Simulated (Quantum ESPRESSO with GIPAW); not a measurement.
# GaN: how strain moves the 15N line

GIPAW runs (PBEsol, plane-wave PAW from pslibrary 1.0.0 recipes, cutoffs 70 and 420 Ry, one 11×11×11 mesh for all shielding runs; Quantum ESPRESSO with GIPAW, a patched development version; no spin-orbit coupling, no macroscopic shape term) on GaN, space group F-43m before straining. The cell below is strained along the z axis of the cell given, with the other two held, and the atoms were let relax in pw.x at each strain but kept their fractional coordinates.

```xyz
2
Lattice="0.0000 2.2535 2.2535 2.2535 0.0000 2.2535 2.2535 2.2535 0.0000" Properties=species:S:1:pos:R:3 pbc="T T T"
Ga    0.0000    0.0000    0.0000
N     3.3803    3.3803    3.3803
```

The cell is a computed entry of the Materials Project; it need not be the form that is stable at ambient conditions.

The bonds are those of N (atom 2; bound to Ga4). One row is withheld.

```
strain (%)  mean bond (Å)  σ_iso Ga (ppm)  σ_iso N (ppm)  span N (ppm)
        -2         1.9387         1301.60         108.22           7.5
      -1.5         1.9419               ?              ?             ?
        -1         1.9451         1309.01         103.59           3.7
         0         1.9516         1316.50          98.67           0.0
      +0.5         1.9548         1320.26          96.09           1.8
        +1         1.9581         1324.03          93.42           3.7
        +2         1.9647         1331.59          87.83           7.3
```

**Task.** Fit σ_iso of N against strain, judge whether a straight line is enough, and predict the withheld row at -1.5 %.

1. With n = 6: Σx = 0.500, Σy = 587.82, Σx² = 10.2500, Σxy = -2.905.

2. Slope b = (nΣxy − ΣxΣy)/(nΣx² − (Σx)²) = -5.08 ppm per %, intercept a = (Σy − bΣx)/n = 98.39 ppm.

3. Residuals (run less line), in the order of the table: -0.34, +0.11, +0.28, +0.24, +0.11, -0.40 ppm. They bend in one sense; the largest is 1.9 % of the range of σ, so a line serves for most purposes and a parabola takes up the rest: σ = 98.67 − 5.095 x − 0.162 x², with residuals of 0.01 ppm or less.

4. At -1.5 % (inside the fitted range) the line gives 106.02 ppm and the parabola 105.95 ppm.

5. The run gives:

```
strain (%)  mean bond (Å)  σ_iso Ga (ppm)  σ_iso N (ppm)  span N (ppm)
      -1.5         1.9419         1305.31         105.95           5.6
```

Prediction less run: the line misses by +0.07 ppm, the parabola hits it to the digits shown. By the parabola, a strain of +1 % changes σ of N by -5.26 ppm and one of −1 % by +4.93 ppm; the mean slope is -5.08 ppm per %, or 7.8 ppm for 0.01 Å of mean bond length. The shift moves the opposite way, scaled by the slope of a reference line. Over the table σ of Ga goes from 1301.60 to 1331.59 ppm. Zero strain is the database's lattice, not this functional's rest cell, and neither cutoff nor mesh was tested for the slopes. The omitted shape term, common to all sites, changes with strain too. This build of gipaw.x prints that it is not audited and that its numbers are no references by themselves. pw.x warned of eigenvalues not converged in some cycles of these runs, which then met the threshold.

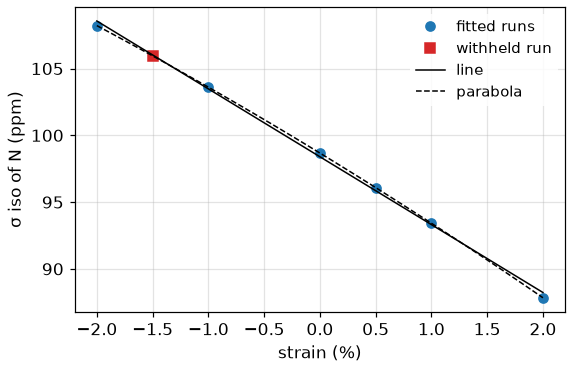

σ_iso of N against strain.

Measured cost of this study's runs, whether or not they are used above (PBEsol, GaN, 2 atoms, k-mesh 11×11×11, cutoff 70 Ry), all on 4 MPI ranks of Arm Neoverse V2, shared host:

| program | run | runs | wall time |
| --- | --- | --- | --- |
| Quantum ESPRESSO's pw.x | SCF | 7 | 17 to 54 s each |
| Quantum ESPRESSO's gipaw.x | NMR shieldings | 7 | 2.2 to 5 min each |

Each time is that of one step. Some steps read the files of earlier runs, which need not all be listed here.

[Banner, clock, file and message-heading lines were taken out of the pw.x and gipaw.x logs.]

[Logs are printed without paths, hosts, clocks, repeated set-up lines and the standing remarks that a program may print on its own settings, such as how far it seeks lower states.]

[Hosts, paths, dates, database ids (printed as entryN), source tags and the programs' standing remarks are cut or masked in the printed files.]

[This study's Quantum ESPRESSO runs used a patched development version (8.0dev).]
